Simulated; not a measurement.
**Strain and the band edges of MoS2**

Aim: how do the band edges of MoS2 move and split under small strains? The cell was relaxed beforehand at this level; its volume lies 0.3 % over that of the starting entry.

Program: an electronic-structure code. Level of theory: DFT PBEsol, scalar-relativistic, plane waves, PAW; PAW set soft_1. Results are calculated unless marked as measured.

The database entry behind the starting cell differs from later determinations by our own check (about 0.3 % long), so it need not match the best structure at ambient conditions.

## Step 1: Starting point

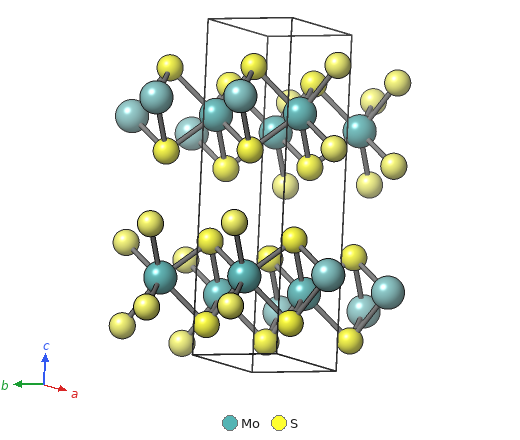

The starting structure, seen from a free direction (molybdenum teal, sulfur yellow). 2×2×1 cells are drawn. Some periodic images of atoms are drawn too.

## Step 2: Tighter thresholds

The runs that follow take small differences, which need a base closer to rest than an ordinary relaxation gives.

Input file input.yaml:

```yaml
crystal:
  lattice:
    - [3.1415003403, 0.0, 0.0]
    - [-1.5707501701, 2.7206191007, 0.0]
    - [0.0, 0.0, 12.5814054223]
  atoms:
    - { symbol: Mo, position: [0.3333333333, 0.6666666667, 0.25] }
    - { symbol: Mo, position: [0.6666666667, 0.3333333333, 0.75] }
    - { symbol: S, position: [0.3333333333, 0.6666666667, 0.6260787885] }
    - { symbol: S, position: [0.6666666667, 0.3333333333, 0.1260787885] }
    - { symbol: S, position: [0.3333333333, 0.6666666667, 0.8739212115] }
    - { symbol: S, position: [0.6666666667, 0.3333333333, 0.3739212115] }
kpoints:
  mp_grid: { grid: [9, 9, 2] }
hamiltonian:
  xc: pbesol
  pseudopotentials: { kind: paw, paw: { folder: soft_1 }, xc_functional: pbe }
scf:
  occupations: { method: fixed }
output:
  forces: true
  stress: true
  eigenvalues: true
relax:
  adjacent_minimum: "off"
  f_tol: 0.001
  max_steps: 60
  cell: { stress_tol: 0.01 }
```

Run with:

```bash
$ dft run input.yaml --threads 4 --pin off --max-ram 16384MiB --backend cpu --events-out ev --progress --plain --runs-dir out
```

Numbers of over 12 decimals in the logs are rounded to 6 here.

The program printed:

```text
Engine: dft, aarch64-unknown-linux-gnu
Pseudopotentials: kind: paw
Pseudopotential: Mo, paw, valence charge 14, recommended cutoff 420 eV (normal), soft_1/Mo.paw
Pseudopotential: S, paw, valence charge 6, recommended cutoff 420 eV (normal), soft_1/S.paw
Functional definition: PBEsol
  exchange = pbesol_x
  correlation = pbesol_c
Crystal: 6 atoms, lattice volume = 107.531 Å³
[...]
- [3.141500, -2.8867554752910934e-11, 0.0]
    - [-1.570750, 2.720619, 0.0]
    - [0.0, 0.0, 12.5814054223]
  atoms:
    - { symbol: Mo, position: [0.333333, 0.666667, 0.250000] }
    - { symbol: Mo, position: [0.666667, 0.333333, 0.750000] }
    - { symbol: S, position: [0.333333, 0.666667, 0.626079] }
    - { symbol: S, position: [0.666667, 0.333333, 0.126079] }
    - { symbol: S, position: [0.333333, 0.666667, 0.873921] }
    - { symbol: S, position: [0.666667, 0.333333, 0.373921] }
[key lines of the parts left out:]
SCF converged after 9 iterations
Free energy (F): -13340.404880 eV
Fermi energy:    10.643479 eV
P = ⅓ Tr σ = 0.0008 GPa (0.008 kbar)
```

Run time: 3.3 s. Hardware: 4 threads of Arm Neoverse V1, shared host; peak memory 0.44 GiB.

Little changed from the start: no atom moved by 0.005 Å and no cell edge by 0.1 %.

This step gave:

```
free energy                         : -13340.4049 eV
pressure                            : 8.48e-4 GPa
energy per atom                     : -2223.4008 eV
volume per atom                     : 17.92 Å³/atom
VBM k                               : 0, 0, 0
CBM k                               : 0.1111, 0.2222, 0
gap on the ground-state mesh        : 1.061 eV
direct gap on the ground-state mesh : 1.740 eV
```

## Step 3: Curvature at the band edges

Central differences along 13 directions give the curvature at each extremum. Two step lengths are used, which the caption names.

input.yaml, the sections that differ from step 2:

```yaml
scf:
  occupations: { method: gaussian, width: 0.01 }
  n_extra_bands: 12
output:
  eigenvalues: true
  eigenstates:
    kpoints:
      - [0.177422603, 0.177422603, 0.0]
      - [0.181422486, 0.175422662, 0.0]
      - [0.177422603, 0.180886603, 0.0]
      - [0.177422603, 0.177422603, 0.016019143]
      - [0.180250947, 0.178457849, 0.0]
      - [0.180250947, 0.173559014, 0.0]
      - [0.180250947, 0.176008431, 0.011327245]
      - [0.180250947, 0.176008431, -0.011327245]
      [... 204 more points cut here ...]
checkpoint:
  read: start.run
  write: ck
  compress: false
  write_wavefunctions: false
  write_every: 100000
# crystal, kpoints, hamiltonian: as in step 2
# relax: removed
```

The program printed:

```text
Warning: checkpoint.read: basis.xc_grid differs: saved 2, current 1 (points along each axis for each point of the dense box; where the key is left out runs that use forces, runs that use the stress, dielectric runs by a finite field, finite-displacement phonons, runs of phonons.displacement_patterns under a GGA or a meta-GGA, phonons by method: dfpt, dielectric runs by the response, runs on support functions, runs on [...]
[...]
--- Band table (eV; the first three rows and the last of 24) ---
  k-point 0: bands = [... 22 lower, 8.6019, 9.3316, 9.5111, 10.6435, 12.9221, 12.9221, 12.9418, 12.9418, ... 8 higher]
  k-point 1: bands = [... 22 lower, 8.5860, 8.5860, 10.3508, 10.3508, 12.9278, 12.9278, 12.9278, 12.9278, ... 8 higher]
  k-point 2: bands = [... 22 lower, 8.7120, 9.5255, 9.6011, 10.3307, 12.6723, 12.7099, 12.8023, 12.9148, ... 8 higher]
  k-point 23: bands = [... 22 lower, 7.8432, 7.8432, 10.0317, 10.0317, 11.8515, 11.8515, 13.0273, 13.0273, ... 8 higher]
[key lines of the parts left out:]
SCF converged after 3 iterations
Free energy (F): -13340.404920 eV
Fermi energy:    11.173746 eV
```

Wall time 9.2 s (4 threads); peak memory 0.62 GiB.

Numbers from this step:

```yaml
gap: 0.9691 eV
least_direct_gap_at_the_extrema: 1.740 eV
```

Principal masses from central differences at 0.008 and 0.03 1/Å; none where several bands meet, where no mass tensor could be fitted or where the gap at the point is too small for a parabola. Band extrema:

```csv
band,point,k1,k2,k3,valleys in the zone,degeneracy,E - E_VBM (eV),direct gap there (eV),m1 (m_e),m2 (m_e),m3 (m_e),DOS mass of one valley (m_e),conductivity mass (m_e),non-parabolicity (1/eV)
conduction,Γ-K 0.53,0.1774,0.1774,0,6,1,0.9691,2.384,0.543,0.545,0.748,0.605,0.598,-
conduction,K,0.3333,0.3333,0,2,2,1.207,1.74,-,-,-,-,-,-
valence,Γ,0,0,0,1,1,0,2.279,0.836,0.836,0.842,0.838,0.838,-
valence,K,0.3333,0.3333,0,2,1,-0.5334,1.74,0.559,0.559,2.23,0.886,0.745,-
```

The refined gap is 0.969 eV, 92 meV under the value on the ground-state mesh, which misses an extremum.

## Step 4: Strained cell: uniform, +0.5 %

Uniform scaling of the cell gives the volume potentials and the stiffness against it.

The cell differs from the one that the last finished run ended in (a 3.142 → 3.157 Å, b 3.142 → 3.157 Å, c 12.581 → 12.644 Å).

Input file input.yaml:

```yaml
crystal:
  lattice:
    - [3.157207842, 0.0, 0.0]
    - [-1.578603921, 2.7342221962, 0.0]
    - [0.0, 0.0, 12.6443124494]
  atoms:
    - { symbol: Mo, position: [0.3333333333, 0.6666666667, 0.25] }
    - { symbol: Mo, position: [0.6666666667, 0.3333333333, 0.75] }
    - { symbol: S, position: [0.3333333333, 0.6666666667, 0.6260787885] }
    - { symbol: S, position: [0.6666666667, 0.3333333333, 0.1260787885] }
    - { symbol: S, position: [0.3333333333, 0.6666666667, 0.8739212115] }
    - { symbol: S, position: [0.6666666667, 0.3333333333, 0.3739212115] }
kpoints:
  mp_grid: { grid: [6, 6, 2] }
hamiltonian:
  xc: pbesol
  pseudopotentials: { kind: paw, paw: { folder: soft_1 }, xc_functional: pbe }
scf:
  occupations: { method: gaussian, width: 0.01 }
  n_extra_bands: 9
output:
  forces: true
  stress: true
  eigenvalues: true
  eigenstates:
    kpoints:
      - [-0.354845207, 0.177422603, 0.0]
      - [-0.177422603, -0.177422603, 0.0]
      - [-0.177422603, 0.354845207, 0.0]
      - [0.333333333, 0.333333333, 0.0]
      - [0.0, 0.0, 0.0]
  write_potential: true
  volumetric_format: npy
relax:
  adjacent_minimum: "off"
  f_tol: 0.002
  max_steps: 30
```

The program printed:

```text
[...]
F+E_penalty+E_count = -13340.39896903 eV   max|allowed force component| = 3.505e-4 eV/Å
  atoms:
    - { symbol: Mo, position: [0.333333, 0.666667, 0.25] }
    - { symbol: Mo, position: [0.666667, 0.333333, 0.750000] }
    - { symbol: S, position: [0.333333, 0.666667, 0.627090] }
    - { symbol: S, position: [0.666667, 0.333333, 0.127090] }
    - { symbol: S, position: [0.333333, 0.666667, 0.872910] }
    - { symbol: S, position: [0.666667, 0.333333, 0.372910] }
[key lines of the parts left out:]
SCF converged after 4 iterations
Free energy (F): -13340.398969 eV
Fermi energy:    10.925665 eV
P = ⅓ Tr σ = -0.9826 GPa (-9.826 kbar)
```

The job ended after 3.7 s (4 threads; peak memory 0.42 GiB; 13 s of CPU time).

Relaxation path:

```csv
step,energy less that of the first step (eV),largest force component (eV/Å)
1,0.0000,0.2437
2,-0.0051,0.1085
3,-0.0063,0.0004
4,-0.0063,0.0003
```

Forces are held to the 24 operations that the run works with; a distortion that breaks them can't arise in this run.

The atoms that moved most (Å):

```csv
atom,dx,dy,dz,length
S6,0.000,0.000,-0.013,0.013
S5,0.000,0.000,-0.013,0.013
S4,0.000,0.000,0.013,0.013
S3,0.000,0.000,0.013,0.013
```

The relaxed structure:

```xyz
6
Lattice="3.1572 0.0000 0.0000 -1.5786 2.7342 0.0000 0.0000 0.0000 12.6443" Properties=species:S:1:pos:R:3 pbc="T T T"
Mo    0.0000    1.8228    3.1611
Mo    1.5786    0.9114    9.4832
S     0.0000    1.8228    7.9291
S     1.5786    0.9114    1.6070
S     0.0000    1.8228   11.0374
S     1.5786    0.9114    4.7152
```

A gap read on the k-mesh alone can miss the band edges.

From the run's Fermi level; bands 1 to 26 are filled. Levels at the listed points:

```csv
k1,k2,k3,band 24 (eV),band 25 (eV),band 26 (eV),band 27 (eV),band 28 (eV),band 29 (eV)
-0.3548,0.1774,0,-2.076,-1.934,-1.928,0.4886,1.196,1.372
-0.1774,-0.1774,0,-2.076,-1.934,-1.928,0.4886,1.196,1.372
-0.1774,0.3548,0,-2.076,-1.934,-1.928,0.4886,1.196,1.372
0.3333,0.3333,0,-3.168,-1.193,-1.063,0.6224,0.6224,1.51
0,0,0,-1.827,-1.575,-0.4997,1.724,1.724,1.741
```

The pressure is -0.98 GPa.

## Step 5: Strained cell: uniform, -0.5 %

The same strain reversed: the difference of the two runs gives the linear term.

The cell differs from the one that the last finished run ended in (a 3.157 → 3.126 Å, b 3.157 → 3.126 Å, c 12.644 → 12.518 Å).

Changes to input.yaml since step 4:

```diff
@@ -2,5 +2,5 @@
   lattice:
-    - [3.157207842, 0.0, 0.0]
-    - [-1.578603921, 2.7342221962, 0.0]
-    - [0.0, 0.0, 12.6443124494]
+    - [3.1257928386, 0.0, 0.0]
+    - [-1.5628964193, 2.7070160052, 0.0]
+    - [0.0, 0.0, 12.5184983952]
   atoms:
```

The program printed:

```text
[...]
Crystal: 6 atoms, lattice volume = 105.926 Å³
Basis set: ecut = 420 eV, 2033 PW (Γ), exchange–correlation on 48×48×180 points (8 copies of the dense FFT grid, shifted against one another)
Bands: 35, of which v1, the nominal top of the filled ones, is band 26 counted from 1 (25 counted from 0)
Symmetry: 24 space group operations
[...]
F+E_penalty+E_count = -13340.39925470 eV   max|allowed force component| = 1.687e-4 eV/Å
  atoms:
    - { symbol: Mo, position: [0.333333, 0.666667, 0.250000] }
    - { symbol: Mo, position: [0.666667, 0.333333, 0.750000] }
    - { symbol: S, position: [0.333333, 0.666667, 0.625027] }
    - { symbol: S, position: [0.666667, 0.333333, 0.125027] }
    - { symbol: S, position: [0.333333, 0.666667, 0.874973] }
    - { symbol: S, position: [0.666667, 0.333333, 0.374973] }
[key lines of the parts left out:]
SCF converged after 4 iterations
Free energy (F): -13340.399255 eV
Fermi energy:    11.346210 eV
P = ⅓ Tr σ = 1.0050 GPa (10.050 kbar)
```

The job ended after 3.7 s (4 threads; peak memory 0.42 GiB).

The steps of the relaxation:

```csv
step,energy less that of the first step (eV),largest force component (eV/Å)
1,0.0000,0.2635
2,-0.0060,0.0932
3,-0.0069,0.0002
4,-0.0069,0.0002
```

The run keeps the 24 symmetry operations that it works with, so distortions that break them were not tested.

The atoms that moved most (Å):

```csv
atom,dx,dy,dz,length
S3,0.000,0.000,-0.013,0.013
S5,0.000,0.000,0.013,0.013
S4,0.000,0.000,-0.013,0.013
S6,0.000,0.000,0.013,0.013
```

Final coordinates:

```xyz
6
Lattice="3.1258 0.0000 0.0000 -1.5629 2.7070 0.0000 0.0000 0.0000 12.5185" Properties=species:S:1:pos:R:3 pbc="T T T"
Mo    0.0000    1.8047    3.1296
Mo    1.5629    0.9023    9.3889
S     0.0000    1.8047    7.8244
S     1.5629    0.9023    1.5652
S     0.0000    1.8047   10.9533
S     1.5629    0.9023    4.6941
```

From the run's Fermi level; bands 1 to 26 are filled. Levels at the listed points:

```csv
k1,k2,k3,band 24 (eV),band 25 (eV),band 26 (eV),band 27 (eV),band 28 (eV),band 29 (eV)
-0.3548,0.1774,0,-2.057,-1.887,-1.872,0.4678,1.286,1.495
-0.1774,-0.1774,0,-2.057,-1.887,-1.872,0.4678,1.286,1.495
-0.1774,0.3548,0,-2.057,-1.887,-1.872,0.4678,1.286,1.495
0.3333,0.3333,0,-3.168,-1.138,-0.9815,0.8121,0.8121,1.446
0,0,0,-1.776,-1.675,-0.4823,1.854,1.854,1.876
```

The pressure is 1.00 GPa.

First to last step the energy falls by 0.007 eV; the largest move, 0.013 Å, is that of S3 and 3 other atoms alike.

## Step 6: Strained cell: along x, +0.5 %

A stretch along x gives the potentials and stresses for that axis.

The cell differs from the one that the last finished run ended in (a 3.126 → 3.157 Å, b 3.126 → 3.145 Å, c 12.518 → 12.581 Å).

Changes to input.yaml since step 5:

```diff
@@ -2,5 +2,5 @@
   lattice:
-    - [3.1257928386, 0.0, 0.0]
-    - [-1.5628964193, 2.7070160052, 0.0]
-    - [0.0, 0.0, 12.5184983952]
+    - [3.157207842, 0.0, 0.0]
+    - [-1.578603921, 2.7206191007, 0.0]
+    - [0.0, 0.0, 12.5814054223]
   atoms:
```

The program printed:

```text
[...]
Crystal: 6 atoms, lattice volume = 108.069 Å³
Basis set: ecut = 420 eV, 2091 PW (Γ), exchange–correlation on 48×48×180 points (8 copies of the dense FFT grid, shifted against one another)
Bands: 35, of which v1, the nominal top of the filled ones, is band 26 counted from 1 (25 counted from 0)
Symmetry: 8 space group operations
[...]
F+E_penalty+E_count = -13340.40219221 eV   max|allowed force component| = 1.539e-3 eV/Å
  atoms:
    - { symbol: Mo, position: [0.333382, 0.666765, 0.25] }
    - { symbol: Mo, position: [0.666618, 0.333235, 0.75] }
    - { symbol: S, position: [0.332998, 0.665995, 0.626278] }
    - { symbol: S, position: [0.667002, 0.334005, 0.126278] }
    - { symbol: S, position: [0.332998, 0.665995, 0.873722] }
    - { symbol: S, position: [0.667002, 0.334005, 0.373722] }
[key lines of the parts left out:]
SCF converged after 3 iterations
Free energy (F): -13340.402192 eV
Fermi energy:    11.071981 eV
P = ⅓ Tr σ = -0.4835 GPa (-4.835 kbar)
```

The job ended after 5.8 s (4 threads; peak memory 0.45 GiB).

Hardly anything moved in the relaxation; the energy changed by under 0.2 meV an atom.

From the run's Fermi level; bands 1 to 26 are filled. Levels at the listed points:

```csv
k1,k2,k3,band 24 (eV),band 25 (eV),band 26 (eV),band 27 (eV),band 28 (eV),band 29 (eV)
-0.3548,0.1774,0,-2.08,-1.909,-1.909,0.4795,1.222,1.382
-0.1774,-0.1774,0,-2.071,-1.93,-1.926,0.4763,1.22,1.407
-0.1774,0.3548,0,-2.071,-1.93,-1.926,0.4763,1.22,1.407
0.3333,0.3333,0,-3.162,-1.183,-1.044,0.6662,0.6665,1.483
0,0,0,-1.798,-1.605,-0.4885,1.738,1.757,1.767
```

## Step 7: Strained cell: along x, -0.5 %

The opposite sign, so that central differences cancel the even orders.

The cell differs from the one that the last finished run ended in (a 3.157 → 3.126 Å, b 3.145 → 3.138 Å, γ 120.1 → 119.9°).

Changes to input.yaml since step 6:

```diff
@@ -2,4 +2,4 @@
   lattice:
-    - [3.157207842, 0.0, 0.0]
-    - [-1.578603921, 2.7206191007, 0.0]
+    - [3.1257928386, 0.0, 0.0]
+    - [-1.5628964193, 2.7206191007, 0.0]
     - [0.0, 0.0, 12.5814054223]
```

The program printed:

```text
[...]
Crystal: 6 atoms, lattice volume = 106.993 Å³
Basis set: ecut = 420 eV, 2059 PW (Γ), exchange–correlation on 48×48×180 points (8 copies of the dense FFT grid, shifted against one another)
Bands: 35, of which v1, the nominal top of the filled ones, is band 26 counted from 1 (25 counted from 0)
Symmetry: 8 space group operations
[...]
F+E_penalty+E_count = -13340.40226981 eV   max|allowed force component| = 1.633e-3 eV/Å
  atoms:
    - { symbol: Mo, position: [0.333298, 0.666595, 0.25] }
    - { symbol: Mo, position: [0.666702, 0.333405, 0.75] }
    - { symbol: S, position: [0.333655, 0.667311, 0.625849] }
    - { symbol: S, position: [0.666345, 0.332689, 0.125849] }
    - { symbol: S, position: [0.333655, 0.667311, 0.874151] }
    - { symbol: S, position: [0.666345, 0.332689, 0.374151] }
[key lines of the parts left out:]
SCF converged after 4 iterations
Free energy (F): -13340.402270 eV
Fermi energy:    11.194429 eV
P = ⅓ Tr σ = 0.4568 GPa (4.568 kbar)
```

Run time: 6 s. Hardware: 4 threads; peak memory 0.45 GiB.

Hardly anything moved in the relaxation; the energy changed by under 0.2 meV an atom.

From the run's Fermi level; bands 1 to 26 are filled. Levels at the listed points:

```csv
k1,k2,k3,band 24 (eV),band 25 (eV),band 26 (eV),band 27 (eV),band 28 (eV),band 29 (eV)
-0.3548,0.1774,0,-2.051,-1.905,-1.898,0.4796,1.261,1.486
-0.1774,-0.1774,0,-2.059,-1.887,-1.875,0.483,1.264,1.462
-0.1774,0.3548,0,-2.059,-1.887,-1.875,0.483,1.264,1.462
0.3333,0.3333,0,-3.164,-1.144,-0.9985,0.769,0.7694,1.477
0,0,0,-1.806,-1.642,-0.4931,1.811,1.832,1.841
```

## Step 8: Strained cell: along z, +0.5 %

A stretch along z gives the potentials and stresses for that axis.

The cell differs from the one that the last finished run ended in (a 3.126 → 3.142 Å, c 12.581 → 12.644 Å; other edges change by under 0.2 %).

Changes to input.yaml since step 7:

```diff
@@ -2,5 +2,5 @@
   lattice:
-    - [3.1257928386, 0.0, 0.0]
-    - [-1.5628964193, 2.7206191007, 0.0]
-    - [0.0, 0.0, 12.5814054223]
+    - [3.1415003403, 0.0, 0.0]
+    - [-1.5707501701, 2.7206191007, 0.0]
+    - [0.0, 0.0, 12.6443124494]
   atoms:
```

The program printed:

```text
[...]
Crystal: 6 atoms, lattice volume = 108.069 Å³
Basis set: ecut = 420 eV, 2095 PW (Γ), exchange–correlation on 48×48×180 points (8 copies of the dense FFT grid, shifted against one another)
Bands: 35, of which v1, the nominal top of the filled ones, is band 26 counted from 1 (25 counted from 0)
Symmetry: 24 space group operations
[...]
F+E_penalty+E_count = -13340.40389015 eV   max|allowed force component| = 1.025e-4 eV/Å
  atoms:
    - { symbol: Mo, position: [0.333333, 0.666667, 0.25] }
    - { symbol: Mo, position: [0.666667, 0.333333, 0.750000] }
    - { symbol: S, position: [0.333333, 0.666667, 0.626668] }
    - { symbol: S, position: [0.666667, 0.333333, 0.126668] }
    - { symbol: S, position: [0.333333, 0.666667, 0.873332] }
    - { symbol: S, position: [0.666667, 0.333333, 0.373332] }
[key lines of the parts left out:]
SCF converged after 4 iterations
Free energy (F): -13340.403890 eV
Fermi energy:    11.047218 eV
P = ⅓ Tr σ = -0.0664 GPa (-0.664 kbar)
```

Wall time 3.6 s (4 threads); peak memory 0.42 GiB; 13 s of CPU time.

From the run's Fermi level; bands 1 to 26 are filled. Levels at the listed points:

```csv
k1,k2,k3,band 24 (eV),band 25 (eV),band 26 (eV),band 27 (eV),band 28 (eV),band 29 (eV)
-0.3548,0.1774,0,-2.059,-1.902,-1.896,0.493,1.238,1.442
-0.1774,-0.1774,0,-2.059,-1.902,-1.896,0.493,1.238,1.442
-0.1774,0.3548,0,-2.059,-1.902,-1.896,0.493,1.238,1.442
0.3333,0.3333,0,-3.172,-1.154,-1.018,0.7237,0.7237,1.505
0,0,0,-1.836,-1.612,-0.5051,1.796,1.796,1.815
```

The relaxation ends 0.4 meV an atom lower, with a largest force component of 1.0e-4 eV/Å.

(Continued in part 2 of 2.)

[Launcher and loader lines and one remark on files are left out of these logs.]

[Logs are printed without paths, hosts, clocks, repeated set-up lines and the standing remarks that a program may print on its own settings, such as how far it seeks lower states.]

[Hosts, paths, dates, database ids (printed as entryN), source tags and the programs' standing remarks are cut or masked in the printed files.]
